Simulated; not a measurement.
**C3H3ClO2Zn: molecular dynamics (part 1 of 2)**

The run: molecular dynamics of C3H3ClO2Zn, SMILES [Cl][Zn-]1[O]C=CC=[O+]1. Method and program: RKS PBE-d3bj/def2-SVP.

The geometry comes from this level: PBE0-D4/def2-TZVP. Figures and captions count atoms from 1; the log counts them from 0 in places.

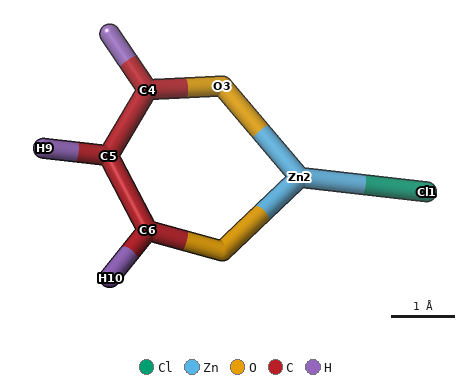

The input geometry (stick view, seen at a tilt; atoms are numbered from 1 in the order of the input). Sticks mark near contacts. Bond lengths as drawn: Cl–Zn 2.11 Å, C–C 1.39 Å, C–H 1.08 to 1.10 Å, C–O 1.26 Å and O–Zn 1.94 Å.

### The input
```yaml
crystal:
  periodic: [false, false, false]
  atoms:
    - {symbol: Cl, position_ang: [1.854478, -3.225713, 1.589118]}
    - {symbol: Zn, position_ang: [0.886271, -1.539511, 0.757650]}
    - {symbol: O, position_ang: [-0.290814, -1.350247, -0.766628]}
    - {symbol: C, position_ang: [-0.776648, -0.233556, -1.105033]}
    - {symbol: C, position_ang: [-0.575450, 0.999487, -0.491869]}
    - {symbol: C, position_ang: [0.223170, 1.196289, 0.630763]}
    - {symbol: O, position_ang: [0.881793, 0.326772, 1.269282]}
    - {symbol: H, position_ang: [-1.430543, -0.254928, -1.985877]}
    - {symbol: H, position_ang: [-1.072251, 1.861525, -0.915818]}
    - {symbol: H, position_ang: [0.300003, 2.219882, 1.018411]}
basis:
  gaussian: {orbitals: def2-SVP}
hamiltonian: {xc: {name: PBE}, dispersion: d3bj}
md: {timestep: 0.5 fs, n_steps: 50, ensemble: nvt_nose_hoover, temperature: 300, initial_velocities: maxwell_boltzmann, seed: 289}
```

Machine: 4 threads of Arm Neoverse V1, 23 GiB of memory available, shared host.

Launch command:
```bash
dft run in.yaml --threads 4 --pin off --events-out ev --progress --plain --max-ram 11315MiB
```

### Log
```
Functional definition: PBE
  name "PBE"
  cite "Perdew, Burke & Ernzerhof, Phys. Rev. Lett. 77, 3865 (1996) doi:10.1103/PhysRevLett.77.3865"
  parent pbe
  parameter kappa = 0.804
  parameter beta = 0.06672455060314922
  exchange = pbe_x(kappa = kappa, mu = beta*pi^2/3)
  correlation = pbe_c(beta = beta)
1487 factors; their error is unknown
mean field evaluation 1: about -68149.5814 eV, gradient 8.0e1 eV
mean field evaluation 2: about -68121.5077 eV, gradient 1.4e2 eV
mean field evaluation 4: about -68160.9536 eV, gradient 2.0e1 eV
mean field evaluation 8: about -68161.7653 eV, gradient 2.0e-1 eV
mean field evaluation 16: about -68161.6859 eV, gradient 1.6e-3 eV
mean field -68161.68586085 eV, -2504.8957537361 hartree, gradient 4.8e-5 eV, S^2 0.000000; 0 other end points of the search recorded, 0 dependent functions left out
the calculation of the forces begins
reference -68161.68591054 eV, -2504.8957555623 hartree; 42, 42 occupied and 92, 92 virtual orbitals, 1487 factors
md step     0: t =     0.00 fs  T =   300.0 K  F+E_penalty+E_count = -68161.94448712 eV  E_kin = 0.310224 eV  conserved = -68161.63426313 eV  (31 SCF iters)
these checks for a lower state are left out or cut short: starts, cluster_reference, orbital_swaps, neighbouring_geometries, increment
1487 factors; their error is unknown
mean field -68161.68645767 eV, -2504.8957756688 hartree, gradient 2.6e-5 eV, S^2 0.000000; 0 other end points of the search recorded, 0 dependent functions left out
the calculation of the forces begins
reference -68161.68650735 eV, -2504.8957774947 hartree; 42, 42 occupied and 92, 92 virtual orbitals, 1487 factors
md step     1: t =     0.50 fs  T =   300.5 K  F+E_penalty+E_count = -68161.94503422 eV  E_kin = 0.310706 eV  conserved = -68161.63432866 eV  (34 SCF iters)
[... from here on the SCF iterations and repeated set-up lines of each step are left out, up to the last step ...]
md step     2: t =     1.00 fs  T =   297.3 K  F+E_penalty+E_count = -68161.94178007 eV  E_kin = 0.307405 eV  conserved = -68161.63437501 eV  (34 SCF iters)
md step     3: t =     1.50 fs  T =   289.7 K  F+E_penalty+E_count = -68161.93400784 eV  E_kin = 0.299621 eV  conserved = -68161.63438673 eV  (34 SCF iters)
md step     4: t =     2.00 fs  T =   277.7 K  F+E_penalty+E_count = -68161.92156406 eV  E_kin = 0.287212 eV  conserved = -68161.63435311 eV  (35 SCF iters)
md step     5: t =     2.50 fs  T =   261.8 K  F+E_penalty+E_count = -68161.90502543 eV  E_kin = 0.270756 eV  conserved = -68161.63427161 eV  (35 SCF iters)
md step     6: t =     3.00 fs  T =   243.3 K  F+E_penalty+E_count = -68161.88572764 eV  E_kin = 0.251582 eV  conserved = -68161.63415131 eV  (35 SCF iters)
md step     7: t =     3.50 fs  T =   224.0 K  F+E_penalty+E_count = -68161.86561082 eV  E_kin = 0.231608 eV  conserved = -68161.63401360 eV  (35 SCF iters)
md step     8: t =     4.00 fs  T =   206.0 K  F+E_penalty+E_count = -68161.84688185 eV  E_kin = 0.213014 eV  conserved = -68161.63388669 eV  (36 SCF iters)
md step     9: t =     4.50 fs  T =   191.3 K  F+E_penalty+E_count = -68161.83156454 eV  E_kin = 0.197794 eV  conserved = -68161.63379983 eV  (36 SCF iters)
md step    10: t =     5.00 fs  T =   181.1 K  F+E_penalty+E_count = -68161.82104550 eV  E_kin = 0.187314 eV  conserved = -68161.63377368 eV  (36 SCF iters)
md step    11: t =     5.50 fs  T =   176.0 K  F+E_penalty+E_count = -68161.81574646 eV  E_kin = 0.181989 eV  conserved = -68161.63381570 eV  (36 SCF iters)
md step    12: t =     6.00 fs  T =   175.2 K  F+E_penalty+E_count = -68161.81501692 eV  E_kin = 0.181180 eV  conserved = -68161.63391551 eV  (35 SCF iters)
md step    13: t =     6.50 fs  T =   177.3 K  F+E_penalty+E_count = -68161.81730427 eV  E_kin = 0.183360 eV  conserved = -68161.63404597 eV  (36 SCF iters)
md step    14: t =     7.00 fs  T =   180.4 K  F+E_penalty+E_count = -68161.82058580 eV  E_kin = 0.186547 eV  conserved = -68161.63416858 eV  (36 SCF iters)
md step    15: t =     7.50 fs  T =   182.7 K  F+E_penalty+E_count = -68161.82297041 eV  E_kin = 0.188887 eV  conserved = -68161.63424477 eV  (36 SCF iters)
md step    16: t =     8.00 fs  T =   183.0 K  F+E_penalty+E_count = -68161.82329469 eV  E_kin = 0.189242 eV  conserved = -68161.63425016 eV  (36 SCF iters)
md step    17: t =     8.50 fs  T =   181.4 K  F+E_penalty+E_count = -68161.82149539 eV  E_kin = 0.187546 eV  conserved = -68161.63418560 eV  (33 SCF iters)
md step    18: t =     9.00 fs  T =   178.7 K  F+E_penalty+E_count = -68161.81858691 eV  E_kin = 0.184787 eV  conserved = -68161.63407899 eV  (36 SCF iters)
md step    19: t =     9.50 fs  T =   176.6 K  F+E_penalty+E_count = -68161.81622219 eV  E_kin = 0.182573 eV  conserved = -68161.63397439 eV  (36 SCF iters)
md step    20: t =    10.00 fs  T =   176.5 K  F+E_penalty+E_count = -68161.81601095 eV  E_kin = 0.182471 eV  conserved = -68161.63391382 eV  (36 SCF iters)
md step    21: t =    10.50 fs  T =   179.3 K  F+E_penalty+E_count = -68161.81888233 eV  E_kin = 0.185392 eV  conserved = -68161.63391781 eV  (36 SCF iters)
md step    22: t =    11.00 fs  T =   185.0 K  F+E_penalty+E_count = -68161.82474968 eV  E_kin = 0.191254 eV  conserved = -68161.63398243 eV  (36 SCF iters)
md step    23: t =    11.50 fs  T =   192.5 K  F+E_penalty+E_count = -68161.83255811 eV  E_kin = 0.199024 eV  conserved = -68161.63408473 eV  (36 SCF iters)
md step    24: t =    12.00 fs  T =   200.3 K  F+E_penalty+E_count = -68161.84064493 eV  E_kin = 0.207076 eV  conserved = -68161.63419100 eV  (36 SCF iters)
md step    25: t =    12.50 fs  T =   206.7 K  F+E_penalty+E_count = -68161.84726816 eV  E_kin = 0.213698 eV  conserved = -68161.63426821 eV  (36 SCF iters)
md step    26: t =    13.00 fs  T =   210.4 K  F+E_penalty+E_count = -68161.85113423 eV  E_kin = 0.217622 eV  conserved = -68161.63429291 eV  (36 SCF iters)
md step    27: t =    13.50 fs  T =   211.2 K  F+E_penalty+E_count = -68161.85177856 eV  E_kin = 0.218389 eV  conserved = -68161.63425703 eV  (36 SCF iters)
md step    28: t =    14.00 fs  T =   209.3 K  F+E_penalty+E_count = -68161.84969807 eV  E_kin = 0.216484 eV  conserved = -68161.63417064 eV  (36 SCF iters)
md step    29: t =    14.50 fs  T =   206.2 K  F+E_penalty+E_count = -68161.84620286 eV  E_kin = 0.213193 eV  conserved = -68161.63405766 eV  (36 SCF iters)
md step    30: t =    15.00 fs  T =   203.3 K  F+E_penalty+E_count = -68161.84304328 eV  E_kin = 0.210236 eV  conserved = -68161.63394889 eV  (36 SCF iters)
md step    31: t =    15.50 fs  T =   202.4 K  F+E_penalty+E_count = -68161.84192205 eV  E_kin = 0.209287 eV  conserved = -68161.63387356 eV  (35 SCF iters)
md step    32: t =    16.00 fs  T =   204.5 K  F+E_penalty+E_count = -68161.84402229 eV  E_kin = 0.211507 eV  conserved = -68161.63385335 eV  (36 SCF iters)
md step    33: t =    16.50 fs  T =   210.0 K  F+E_penalty+E_count = -68161.84966160 eV  E_kin = 0.217208 eV  conserved = -68161.63389721 eV  (36 SCF iters)
md step    34: t =    17.00 fs  T =   218.3 K  F+E_penalty+E_count = -68161.85815318 eV  E_kin = 0.225712 eV  conserved = -68161.63399753 eV  (36 SCF iters)
md step    35: t =    17.50 fs  T =   227.7 K  F+E_penalty+E_count = -68161.86792232 eV  E_kin = 0.235466 eV  conserved = -68161.63413237 eV  (36 SCF iters)
md step    36: t =    18.00 fs  T =   236.4 K  F+E_penalty+E_count = -68161.87686933 eV  E_kin = 0.244408 eV  conserved = -68161.63426539 eV  (35 SCF iters)
md step    37: t =    18.50 fs  T =   242.3 K  F+E_penalty+E_count = -68161.88293362 eV  E_kin = 0.250516 eV  conserved = -68161.63435713 eV  (35 SCF iters)
md step    38: t =    19.00 fs  T =   244.1 K  F+E_penalty+E_count = -68161.88471347 eV  E_kin = 0.252417 eV  conserved = -68161.63437550 eV  (36 SCF iters)
md step    39: t =    19.50 fs  T =   241.6 K  F+E_penalty+E_count = -68161.88194851 eV  E_kin = 0.249858 eV  conserved = -68161.63431156 eV  (36 SCF iters)
md step    40: t =    20.00 fs  T =   235.8 K  F+E_penalty+E_count = -68161.87564485 eV  E_kin = 0.243821 eV  conserved = -68161.63418738 eV  (36 SCF iters)
md step    41: t =    20.50 fs  T =   228.4 K  F+E_penalty+E_count = -68161.86772797 eV  E_kin = 0.236182 eV  conserved = -68161.63405011 eV  (36 SCF iters)
md step    42: t =    21.00 fs  T =   221.5 K  F+E_penalty+E_count = -68161.86031468 eV  E_kin = 0.229004 eV  conserved = -68161.63395396 eV  (36 SCF iters)
md step    43: t =    21.50 fs  T =   216.4 K  F+E_penalty+E_count = -68161.85489325 eV  E_kin = 0.223742 eV  conserved = -68161.63393330 eV  (36 SCF iters)
md step    44: t =    22.00 fs  T =   213.4 K  F+E_penalty+E_count = -68161.85178396 eV  E_kin = 0.220714 eV  conserved = -68161.63399115 eV  (36 SCF iters)
md step    45: t =    22.50 fs  T =   211.8 K  F+E_penalty+E_count = -68161.85009218 eV  E_kin = 0.219056 eV  conserved = -68161.63409901 eV  (36 SCF iters)
md step    46: t =    23.00 fs  T =   210.0 K  F+E_penalty+E_count = -68161.84813962 eV  E_kin = 0.217134 eV  conserved = -68161.63421242 eV  (36 SCF iters)
md step    47: t =    23.50 fs  T =   206.2 K  F+E_penalty+E_count = -68161.84415088 eV  E_kin = 0.213214 eV  conserved = -68161.63428842 eV  (36 SCF iters)
md step    48: t =    24.00 fs  T =   199.3 K  F+E_penalty+E_count = -68161.83692272 eV  E_kin = 0.206119 eV  conserved = -68161.63430007 eV  (36 SCF iters)
md step    49: t =    24.50 fs  T =   189.2 K  F+E_penalty+E_count = -68161.82625852 eV  E_kin = 0.195655 eV  conserved = -68161.63424143 eV  (36 SCF iters)
these checks for a lower state are left out or cut short: starts, cluster_reference, orbital_swaps, neighbouring_geometries, increment
1487 factors; their error is unknown
mean field -68161.55803712 eV, -2504.8910563008 hartree, gradient 1.2e-5 eV, S^2 0.000000; 0 other end points of the search recorded, 0 dependent functions left out
the calculation of the forces begins
reference -68161.55808702 eV, -2504.8910581345 hartree; 42, 42 occupied and 92, 92 virtual orbitals, 1487 factors
1487 factors; their error is unknown
mean field evaluation 416: about -68161.6485 eV, gradient 2.4e-1 eV
mean field -68161.55803712 eV, -2504.8910563008 hartree, gradient 1.5e-5 eV, S^2 0.000000; 1 other end points of the search recorded, 0 dependent functions left out
the calculation of the forces begins
reference -68161.55808702 eV, -2504.8910581345 hartree; 42, 42 occupied and 92, 92 virtual orbitals, 1487 factors
md step    50: t =    25.00 fs  T =   176.7 K  F+E_penalty+E_count = -68161.81307038 eV  E_kin = 0.182719 eV  conserved = -68161.63412674 eV  (33 SCF iters)
```

The run behind this (10 atoms in its input) took 95 s on 4 threads of Arm Neoverse V1. The machine was shared, and the program was a development build.
